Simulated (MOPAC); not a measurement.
# PM7 run of C13H9N (benzo[f]quinoline), part 2 of 2

MOPAC 23.2.5. Earlier steps stand in the parts before.

**3. The doublet cation: a structure relaxation at PM7**

c13h9n.mop reads:

```
cycles=300 charge=1 disp doublet gnorm=0.05 pm7 aux(precision=9) threads=1
optimise of C13H9N

C     -3.298689 1    -0.335909 1     0.758704 1
C     -2.433358 1    -1.197458 1     1.456973 1
C     -1.072932 1    -1.149161 1     1.232779 1
C     -0.526861 1    -0.238250 1     0.302088 1
C     -1.396884 1     0.622974 1    -0.395680 1
C     -2.786906 1     0.561192 1    -0.154747 1
C     -0.872760 1     1.563418 1    -1.351204 1
C      0.456339 1     1.642772 1    -1.598891 1
C      1.371835 1     0.774481 1    -0.900170 1
N      2.699092 1     0.902822 1    -1.194014 1
C      3.571772 1     0.118366 1    -0.570543 1
C      3.183374 1    -0.847985 1     0.388479 1
C      1.844701 1    -0.981481 1     0.689385 1
C      0.891521 1    -0.162945 1     0.044677 1
H     -4.369373 1    -0.385616 1     0.946301 1
H     -2.847572 1    -1.902735 1     2.175621 1
H     -0.412789 1    -1.821042 1     1.779248 1
H     -3.449629 1     1.231629 1    -0.700027 1
H     -1.581790 1     2.210293 1    -1.869298 1
H      0.881564 1     2.346052 1    -2.317486 1
H      4.626386 1     0.256558 1    -0.838313 1
H      3.936335 1    -1.464949 1     0.869595 1
H      1.518497 1    -1.718216 1     1.424317 1
```

Run with:

```bash
$ mopac c13h9n.mop
```

c13h9n.out:

```text
MOPAC v23.2.5
PM7 CALCULATION RESULTS

 *  PM7        - The PM7 Hamiltonian to be used
 *  DOUBLET    - SPIN STATE DEFINED AS A DOUBLET
 *
 *
 *
 *                 CHARGE ON SYSTEM = +1
 *
 *
 *
 *  THREADS=1  - MULTI-THREADING NOT USED
 *  CYCLES=    - DO A MAXIMUM OF 300 STEPS
 *  GNORM      - EXIT WHEN GRADIENT NORM DROPS BELOW 0.050
 *  AUX        - OUTPUT AUXILIARY INFORMATION
 *  DISP       - PRINT DISPERSION AND HYDROGEN BOND ENERGIES
cycles=300 charge=1 disp doublet gnorm=0.05 pm7 aux(precision=9) threads=1
 optimise of C13H9N

   ATOM   CHEMICAL          X               Y               Z
  NUMBER   SYMBOL      (ANGSTROMS)     (ANGSTROMS)     (ANGSTROMS)

     1       C         -3.29868900  *  -0.33590900  *   0.75870400  *
     2       C         -2.43335800  *  -1.19745800  *   1.45697300  *
     3       C         -1.07293200  *  -1.14916100  *   1.23277900  *
     4       C         -0.52686100  *  -0.23825000  *   0.30208800  *
     5       C         -1.39688400  *   0.62297400  *  -0.39568000  *
     6       C         -2.78690600  *   0.56119200  *  -0.15474700  *
     7       C         -0.87276000  *   1.56341800  *  -1.35120400  *
     8       C          0.45633900  *   1.64277200  *  -1.59889100  *
     9       C          1.37183500  *   0.77448100  *  -0.90017000  *
    10       N          2.69909200  *   0.90282200  *  -1.19401400  *
    11       C          3.57177200  *   0.11836600  *  -0.57054300  *
    12       C          3.18337400  *  -0.84798500  *   0.38847900  *
    13       C          1.84470100  *  -0.98148100  *   0.68938500  *
    14       C          0.89152100  *  -0.16294500  *   0.04467700  *
    15       H         -4.36937300  *  -0.38561600  *   0.94630100  *
    16       H         -2.84757200  *  -1.90273500  *   2.17562100  *
    17       H         -0.41278900  *  -1.82104200  *   1.77924800  *
    18       H         -3.44962900  *   1.23162900  *  -0.70002700  *
    19       H         -1.58179000  *   2.21029300  *  -1.86929800  *
    20       H          0.88156400  *   2.34605200  *  -2.31748600  *
    21       H          4.62638600  *   0.25655800  *  -0.83831300  *
    22       H          3.93633500  *  -1.46494900  *   0.86959500  *
    23       H          1.51849700  *  -1.71821600  *   1.42431700  *

          CARTESIAN COORDINATES

    NO.       ATOM           X           Y           Z

     1         C         -3.2987     -0.3359      0.7587
     2         C         -2.4334     -1.1975      1.4570
     3         C         -1.0729     -1.1492      1.2328
     4         C         -0.5269     -0.2383      0.3021
     5         C         -1.3969      0.6230     -0.3957
     6         C         -2.7869      0.5612     -0.1547
     7         C         -0.8728      1.5634     -1.3512
     8         C          0.4563      1.6428     -1.5989
     9         C          1.3718      0.7745     -0.9002
    10         N          2.6991      0.9028     -1.1940
    11         C          3.5718      0.1184     -0.5705
    12         C          3.1834     -0.8480      0.3885
    13         C          1.8447     -0.9815      0.6894
    14         C          0.8915     -0.1629      0.0447
    15         H         -4.3694     -0.3856      0.9463
    16         H         -2.8476     -1.9027      2.1756
    17         H         -0.4128     -1.8210      1.7792
    18         H         -3.4496      1.2316     -0.7000
    19         H         -1.5818      2.2103     -1.8693
    20         H          0.8816      2.3461     -2.3175
    21         H          4.6264      0.2566     -0.8383
    22         H          3.9363     -1.4649      0.8696
    23         H          1.5185     -1.7182      1.4243

           Empirical Formula: C13 H9 N  =    23 atoms

      MOLECULAR POINT GROUP   :   Cs

 DOUBLET STATE CALCULATION

          UHF CALCULATION, NO. OF ALPHA ELECTRONS =   33
                           NO. OF BETA  ELECTRONS =   32

          Geometry optimization using EF

          DIAGONAL MATRIX USED AS START HESSIAN

 CYCLE:     1 TIME:   0.066 TIME LEFT:  2.00D  GRAD.:   144.101 HEAT:  264.4635
 CYCLE:     2 TIME:   0.039 TIME LEFT:  2.00D  GRAD.:   139.359 HEAT:  263.6801
 CYCLE:     3 TIME:   0.062 TIME LEFT:  2.00D  GRAD.:    43.124 HEAT:  260.7730
 CYCLE:     4 TIME:   0.043 TIME LEFT:  2.00D  GRAD.:    46.068 HEAT:  260.7247
 CYCLE:     5 TIME:   0.016 TIME LEFT:  2.00D  GRAD.:    22.997 HEAT:  260.3970
 CYCLE:     6 TIME:   0.031 TIME LEFT:  2.00D  GRAD.:    20.197 HEAT:  260.3433
 CYCLE:     7 TIME:   0.012 TIME LEFT:  2.00D  GRAD.:    19.021 HEAT:  260.3258
 CYCLE:     8 TIME:   0.027 TIME LEFT:  2.00D  GRAD.:     9.003 HEAT:  260.2429
 CYCLE:     9 TIME:   0.027 TIME LEFT:  2.00D  GRAD.:     5.804 HEAT:  260.2207
 CYCLE:    10 TIME:   0.016 TIME LEFT:  2.00D  GRAD.:     7.363 HEAT:  260.2044
 CYCLE:    11 TIME:   0.016 TIME LEFT:  2.00D  GRAD.:    10.191 HEAT:  260.1889
 CYCLE:    12 TIME:   0.012 TIME LEFT:  2.00D  GRAD.:     9.488 HEAT:  260.1725
 CYCLE:    13 TIME:   0.027 TIME LEFT:  2.00D  GRAD.:     5.831 HEAT:  260.1531
 CYCLE:    14 TIME:   0.020 TIME LEFT:  2.00D  GRAD.:     3.517 HEAT:  260.1436
 CYCLE:    15 TIME:   0.016 TIME LEFT:  2.00D  GRAD.:     3.609 HEAT:  260.1390
 CYCLE:    16 TIME:   0.012 TIME LEFT:  2.00D  GRAD.:     6.474 HEAT:  260.1412
 CYCLE:    17 TIME:   0.023 TIME LEFT:  2.00D  GRAD.:     3.387 HEAT:  260.1322
 CYCLE:    18 TIME:   0.012 TIME LEFT:  2.00D  GRAD.:     5.069 HEAT:  260.1345
 CYCLE:    19 TIME:   0.008 TIME LEFT:  2.00D  GRAD.:     3.571 HEAT:  260.1295
 CYCLE:    20 TIME:   0.023 TIME LEFT:  2.00D  GRAD.:     3.928 HEAT:  260.1291
 CYCLE:    21 TIME:   0.012 TIME LEFT:  2.00D  GRAD.:     3.544 HEAT:  260.1275
 CYCLE:    22 TIME:   0.012 TIME LEFT:  2.00D  GRAD.:     3.714 HEAT:  260.1256
 CYCLE:    23 TIME:   0.012 TIME LEFT:  2.00D  GRAD.:     3.198 HEAT:  260.1242
 CYCLE:    24 TIME:   0.012 TIME LEFT:  2.00D  GRAD.:     3.929 HEAT:  260.1245
 CYCLE:    25 TIME:   0.012 TIME LEFT:  2.00D  GRAD.:     1.679 HEAT:  260.1203
 CYCLE:    26 TIME:   0.012 TIME LEFT:  2.00D  GRAD.:     1.951 HEAT:  260.1195
 CYCLE:    27 TIME:   0.012 TIME LEFT:  2.00D  GRAD.:     0.986 HEAT:  260.1177
 CYCLE:    28 TIME:   0.016 TIME LEFT:  2.00D  GRAD.:     1.636 HEAT:  260.1165
 CYCLE:    29 TIME:   0.012 TIME LEFT:  2.00D  GRAD.:     1.039 HEAT:  260.1151
 CYCLE:    30 TIME:   0.016 TIME LEFT:  2.00D  GRAD.:     0.866 HEAT:  260.1147
 CYCLE:    31 TIME:   0.012 TIME LEFT:  2.00D  GRAD.:     0.434 HEAT:  260.1143
 CYCLE:    32 TIME:   0.012 TIME LEFT:  2.00D  GRAD.:     0.379 HEAT:  260.1142
 CYCLE:    33 TIME:   0.012 TIME LEFT:  2.00D  GRAD.:     0.238 HEAT:  260.1141
 CYCLE:    34 TIME:   0.012 TIME LEFT:  2.00D  GRAD.:     0.205 HEAT:  260.1140
 CYCLE:    35 TIME:   0.012 TIME LEFT:  2.00D  GRAD.:     0.164 HEAT:  260.1139
 CYCLE:    36 TIME:   0.012 TIME LEFT:  2.00D  GRAD.:     0.092 HEAT:  260.1139
 CYCLE:    37 TIME:   0.012 TIME LEFT:  2.00D  GRAD.:     0.098 HEAT:  260.1138
 CYCLE:    38 TIME:   0.012 TIME LEFT:  2.00D  GRAD.:     0.059 HEAT:  260.1138
 CYCLE:    39 TIME:   0.012 TIME LEFT:  2.00D  GRAD.:     0.077 HEAT:  260.1138
 CYCLE:    40 TIME:   0.012 TIME LEFT:  2.00D  GRAD.:     0.081 HEAT:  260.1138
 CYCLE:    41 TIME:   0.012 TIME LEFT:  2.00D  GRAD.:     0.078 HEAT:  260.1138
 CYCLE:    42 TIME:   0.012 TIME LEFT:  2.00D  GRAD.:     0.048 HEAT:  260.1138

     GRADIENT =  0.04822 IS LESS THAN CUTOFF =  0.05000

 -------------------------------------------------------------------------------
 cycles=300 charge=1 disp doublet gnorm=0.05 pm7 aux(precision=9) threads=1
 optimise of C13H9N

     GEOMETRY OPTIMISED USING EIGENVECTOR FOLLOWING (EF).
     SCF FIELD WAS ACHIEVED

                              PM7 CALCULATION

          FINAL HEAT OF FORMATION =        260.11375 KCAL/MOL =    1088.31591 KJ/MOL

          TOTAL ENERGY            =     -43708.71201 KCAL/MOL = ELECTRONIC ENERGY + CORE-CORE REPULSION
          ENERGY OF ATOMS         =      43973.25289 KCAL/MOL
                              SUM =        264.54088 KCAL/MOL
          DISPERSION ENERGY       =         -4.42714 KCAL/MOL
                              SUM =        260.11375 KCAL/MOL = FINAL HEAT OF FORMATION

          TOTAL ENERGY            =      -1895.38914 EV
          ELECTRONIC ENERGY       =     -11194.67245 EV
          CORE-CORE REPULSION     =       9299.28330 EV
          COSMO AREA              =        205.27 SQUARE ANGSTROMS
          COSMO VOLUME            =        214.96 CUBIC ANGSTROMS

          GRADIENT NORM           =          0.04822          =       0.01006 PER ATOM
          IONIZATION POTENTIAL    =         13.548440 EV
          ALPHA SOMO LUMO (EV)    =        -13.548 -5.909
          BETA  SOMO LUMO (EV)    =        -13.896 -7.758
          NO. OF ALPHA ELECTRONS  =         33
          NO. OF BETA  ELECTRONS  =         32
          MOLECULAR WEIGHT        =        179.2208         POINT GROUP:  Cs

          MOLECULAR DIMENSIONS (Angstroms)

            Atom       Atom       Distance
            H    21    H    15     9.25237
            H    23    H    19     5.63198
            H    17    H    18     0.01011

          SCF CALCULATIONS        =         53

          WALL-CLOCK TIME         =      0.797 SECONDS
          COMPUTATION TIME        =      0.784 SECONDS

   ATOM   CHEMICAL          X               Y               Z
  NUMBER   SYMBOL      (ANGSTROMS)     (ANGSTROMS)     (ANGSTROMS)

     1       C         -3.32142442  *  -0.33580778  *   0.76004036  *
     2       C         -2.46063142  *  -1.18749290  *   1.45258259  *
     3       C         -1.06800937  *  -1.13995891  *   1.22620373  *
     4       C         -0.52553721  *  -0.24933686  *   0.31348504  *
     5       C         -1.40216263  *   0.63234812  *  -0.40431293  *
     6       C         -2.80999384  *   0.56563702  *  -0.15865531  *
     7       C         -0.89631136  *   1.54595246  *  -1.33126588  *
     8       C          0.48311537  *   1.62724367  *  -1.58606174  *
     9       C          1.37746374  *   0.77459582  *  -0.89973757  *
    10       N          2.71277790  *   0.90752763  *  -1.19942224  *
    11       C          3.58771610  *   0.13076911  *  -0.58534156  *
    12       C          3.19766804  *  -0.84383379  *   0.38050432  *
    13       C          1.85590700  *  -0.98573166  *   0.69112489  *
    14       C          0.90044633  *  -0.17330060  *   0.05407778  *
    15       H         -4.40196291  *  -0.38291557  *   0.94482349  *
    16       H         -2.86191520  *  -1.90455701  *   2.18175284  *
    17       H         -0.42708462  *  -1.82679976  *   1.79159533  *
    18       H         -3.47891754  *   1.23875221  *  -0.70843539  *
    19       H         -1.57922683  *   2.21663091  *  -1.87536078  *
    20       H          0.88683750  *   2.34829926  *  -2.31754019  *
    21       H          4.64986804  *   0.27043682  *  -0.85623466  *
    22       H          3.96094514  *  -1.46420282  *   0.86141469  *
    23       H          1.54661773  *  -1.73038387  *   1.43084303  *

                             CARTESIAN COORDINATES

   1    C       -3.321424417    -0.335807782     0.760040361
   2    C       -2.460631423    -1.187492900     1.452582588
   3    C       -1.068009372    -1.139958907     1.226203730
   4    C       -0.525537212    -0.249336855     0.313485036
   5    C       -1.402162626     0.632348118    -0.404312931
   6    C       -2.809993836     0.565637016    -0.158655311
   7    C       -0.896311356     1.545952464    -1.331265879
   8    C        0.483115367     1.627243674    -1.586061738
   9    C        1.377463743     0.774595824    -0.899737569
  10    N        2.712777903     0.907527633    -1.199422241
  11    C        3.587716096     0.130769106    -0.585341565
  12    C        3.197668039    -0.843833789     0.380504323
  13    C        1.855907004    -0.985731662     0.691124890
  14    C        0.900446326    -0.173300600     0.054077783
  15    H       -4.401962908    -0.382915570     0.944823489
  16    H       -2.861915199    -1.904557012     2.181752843
  17    H       -0.427084615    -1.826799755     1.791595335
  18    H       -3.478917536     1.238752209    -0.708435385
  19    H       -1.579226833     2.216630906    -1.875360777
  20    H        0.886837504     2.348299259    -2.317540190
  21    H        4.649868039     0.270436820    -0.856234658
  22    H        3.960945135    -1.464202816     0.861414692
  23    H        1.546617728    -1.730383874     1.430843029

           Empirical Formula: C13 H9 N  =    23 atoms

      MOLECULAR POINT GROUP   :   Cs

          ALPHA EIGENVALUES
 -39.90158 -35.79369 -33.83826 -32.95577 -31.21982 -30.11225 -29.40654 -27.00795
 -26.64705 -26.09132 -24.81106 -22.80698 -22.52257 -21.66195 -20.70793 -20.37869
 -19.65336 -19.49968 -19.13183 -18.95520 -18.60062 -18.24832 -18.07657 -17.70689
 -17.10591 -16.71742 -16.45366 -16.26309 -15.70936 -14.90291 -14.38306 -13.77287
 -13.54844  -5.90897  -4.88366  -4.36504  -3.73308  -3.36476  -2.23845  -1.62071
  -1.24393  -0.98381  -0.60882  -0.43886  -0.32187  -0.27154  -0.02555   0.12167
   0.20650   0.26071   0.37106   0.44218   0.48405   0.89044   0.99538   1.09800
   1.23292   1.36469   1.47981   1.55796   1.60492   1.88487   1.95121   1.99390
   2.23992

           BETA EIGENVALUES
 -39.62997 -35.73151 -33.74844 -32.89085 -31.15358 -30.06257 -29.28766 -26.98402
 -26.59193 -26.02547 -24.76060 -22.76866 -22.48572 -21.60560 -20.66390 -20.34366
 -19.62044 -19.14528 -19.08122 -18.93887 -18.51539 -18.21230 -17.73513 -17.66944
 -17.09200 -16.67472 -16.22819 -15.57650 -15.39750 -14.28349 -14.22836 -13.89633
  -7.75849  -5.02087  -4.68203  -3.87782  -3.47186  -2.97433  -2.03009  -1.46410
  -1.18319  -0.98098  -0.55247  -0.38778  -0.28391  -0.23794   0.00510   0.16206
   0.22619   0.30356   0.41174   0.48351   0.52332   0.92277   1.01576   1.13788
   1.25056   1.40257   1.52549   1.60110   1.63925   1.87643   1.93220   2.02091
   2.25306

              NET ATOMIC CHARGES AND DIPOLE CONTRIBUTIONS

  ATOM NO.   TYPE          CHARGE      No. of ELECS.   s-Pop       p-Pop
    1          C          -0.189344        4.1893     1.08919     3.10016
    2          C           0.016756        3.9832     1.11310     2.87014
    3          C          -0.118427        4.1184     1.09936     3.01906
    4          C           0.007771        3.9922     1.06839     2.92384
    5          C          -0.067926        4.0679     1.06681     3.00111
    6          C           0.010837        3.9892     1.11263     2.87653
    7          C          -0.041866        4.0419     1.11354     2.92833
    8          C           0.018048        3.9820     1.12508     2.85688
    9          C           0.073282        3.9267     1.06511     2.86161
   10          N          -0.289406        5.2894     1.73948     3.54993
   11          C           0.060662        3.9393     1.10829     2.83105
   12          C          -0.104177        4.1042     1.11175     2.99243
   13          C          -0.129386        4.1294     1.09103     3.03835
   14          C          -0.015140        4.0151     1.07994     2.93520
   15          H           0.198830        0.8012     0.80117
   16          H           0.189418        0.8106     0.81058
   17          H           0.186194        0.8138     0.81381
   18          H           0.183817        0.8162     0.81618
   19          H           0.198870        0.8011     0.80113
   20          H           0.217584        0.7824     0.78242
   21          H           0.212231        0.7878     0.78777
   22          H           0.197616        0.8024     0.80238
   23          H           0.183756        0.8162     0.81624
 DIPOLE           X         Y         Z       TOTAL
 POINT-CHG.    -2.718    -0.533     0.847     2.897
 HYBRID        -0.242    -0.452     0.458     0.688
 SUM           -2.960    -0.985     1.305     3.382

          ATOMIC ORBITAL ELECTRON POPULATIONS

     Atom    s        px        py        pz
    1  C   1.08919   1.10976   0.99265   0.99775
    2  C   1.11310   0.97615   0.95131   0.94269
    3  C   1.09936   1.03167   1.00277   0.98462
    4  C   1.06839   0.96684   0.97833   0.97867
    5  C   1.06681   0.99595   1.00101   1.00415
    6  C   1.11263   0.99045   0.95493   0.93115
    7  C   1.11354   1.02988   0.96124   0.93721
    8  C   1.12508   0.97222   0.94729   0.93737
    9  C   1.06511   0.91913   0.97291   0.96956
   10  N   1.73948   1.06115   1.24661   1.24217
   11  C   1.10829   1.04576   0.88594   0.89935
   12  C   1.11175   1.03326   0.99053   0.96864
   13  C   1.09103   0.99210   1.02200   1.02425
   14  C   1.07994   0.97596   0.98177   0.97747
   15  H   0.80117
   16  H   0.81058
   17  H   0.81381
   18  H   0.81618
   19  H   0.80113
   20  H   0.78242
   21  H   0.78777
   22  H   0.80238
   23  H   0.81624

                    (SZ)    =    0.500000
                    (S**2)  =    0.909720

          ATOMIC ORBITAL SPIN POPULATIONS

    Atom   Total    s     px     py     pz
         Atomic
    1  C -0.1626 -0.006 -0.008 -0.071 -0.077
    2  C  0.2543  0.006  0.009  0.113  0.126
    3  C  0.0266 -0.001 -0.004  0.015  0.016
    4  C  0.0111 -0.001 -0.004  0.008  0.008
    5  C -0.0175 -0.003 -0.006 -0.004 -0.004
    6  C  0.2990  0.008  0.011  0.133  0.147
    7  C  0.1261  0.001 -0.001  0.059  0.066
    8  C  0.3120  0.007  0.010  0.139  0.156
    9  C -0.1733 -0.009 -0.014 -0.072 -0.079
   10  N  0.1836  0.003  0.013  0.079  0.089
   11  C -0.1696 -0.007 -0.009 -0.073 -0.081
   12  C  0.2808  0.008  0.013  0.122  0.137
   13  C -0.1792 -0.007 -0.013 -0.075 -0.084
   14  C  0.2317  0.007  0.010  0.102  0.114
   15  H  0.0047  0.005
   16  H -0.0074 -0.007
   17  H -0.0007 -0.001
   18  H -0.0087 -0.009
   19  H -0.0036 -0.004
   20  H -0.0089 -0.009
   21  H  0.0048  0.005
   22  H -0.0082 -0.008
   23  H  0.0053  0.005

 *                    *
 * JOB ENDED NORMALLY *
 *                    *

 TOTAL JOB TIME:             0.80 SECONDS

 == MOPAC DONE ==
```

It took 0.82 s on 1 thread of Arm Neoverse N1, shared host.

Step by step:

| step | energy from the first frame kept (eV) | largest force (eV/Å) |
| --- | --- | --- |
| 0 | 0.0000 | 3.5460 |
| 2 | -0.1600 | 1.0688 |
| 4 | -0.1763 | 0.5085 |
| 6 | -0.1794 | 0.3629 |
| 8 | -0.1840 | 0.0984 |
| 10 | -0.1854 | 0.1858 |
| 12 | -0.1869 | 0.1036 |
| 14 | -0.1875 | 0.0565 |
| 16 | -0.1878 | 0.0577 |
| 18 | -0.1879 | 0.0829 |
| 20 | -0.1880 | 0.0956 |
| 22 | -0.1882 | 0.0682 |
| 24 | -0.1883 | 0.0315 |
| 26 | -0.1884 | 0.0160 |
| 28 | -0.1886 | 0.0196 |
| 30 | -0.1886 | 0.0079 |
| 32 | -0.1886 | 0.0037 |
| 34 | -0.1886 | 0.0027 |
| 36 | -0.1886 | 0.0018 |
| 38 | -0.1886 | 0.0013 |
| 40 | -0.1886 | 0.0016 |
| 41 | -0.1886 | 0.0006 |

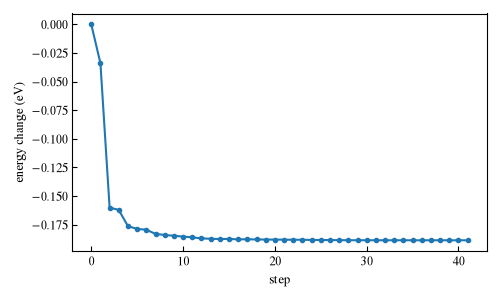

Energy along the run.

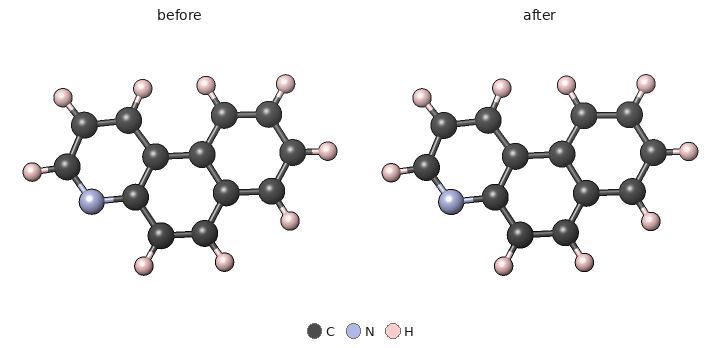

Before and after, at one scale.

After the run. Some bond lengths: C1–C2 1.395 Å, C2–C3 1.412 Å, C3–C4 1.386 Å, C4–C5 1.436 Å, C1–C6 1.385 Å, C5–C6 1.431 Å, C5–C7 1.396 Å, C7–C8 1.405 Å, C8–C9 1.413 Å, C9–N10 1.375 Å, N10–C11 1.321 Å, C11–C12 1.426 Å, C12–C13 1.385 Å, C4–C14 1.451 Å, C9–C14 1.427 Å, C13–C14 1.407 Å. Some angles: C1–C2–C3 120.6°, C2–C1–C6 119.9°, C2–C3–C4 120.9°, C3–C4–C5 119.0°, C3–C4–C14 122.4°, C5–C4–C14 118.6°, C4–C5–C6 119.1°, C4–C5–C7 120.8°, C6–C5–C7 120.1°, C1–C6–C5 120.5°.

**4. Outcome**

The summary covers parts 1 to 2.

At PM7:

```
                                                               quantity           value
                                    run 1, PM7: total energy at the end    -69.96588 Eh
                                              run 1, PM7: dipole moment          2.40 D
                                                run 1, PM7: HOMO energy        -9.14 eV
                                                run 1, PM7: LUMO energy        -0.89 eV
                                              run 1, PM7: HOMO–LUMO gap         8.25 eV
                                          run 1, PM7: dispersion energy   -18.57 kJ/mol
                                          run 1, PM7: heat of formation   64.6 kcal/mol
                                doublet cation: total energy at the end    -69.65427 Eh
                             doublet cation: HOMO energy (over α and β)       -13.55 eV
                             doublet cation: LUMO energy (over α and β)        -7.76 eV
                                      doublet cation: dispersion energy   -18.52 kJ/mol
                                      doublet cation: heat of formation  260.1 kcal/mol
                                                   doublet cation: ⟨S²⟩           0.910
adiabatic ionisation energy (to the doublet cation, no zero-point term)        8.480 eV
```

In words: The adiabatic ionisation energy (to the doublet cation, no zero-point term) is 8.48 eV (818 kJ/mol). The optimisation (run 1, PM7) took 46 steps and changed the energy by -0.246 eV. The measured heat of formation at 298 K is 55.9 kcal/mol (CRC Handbook of Chemistry and Physics); the method is off by +8.7 kcal/mol. ⟨S²⟩ (doublet cation) is 0.91 where a pure doublet has 0.75: the reference is spin-contaminated. The optimisation (doublet cation) took 41 steps and changed the energy by -0.189 eV.
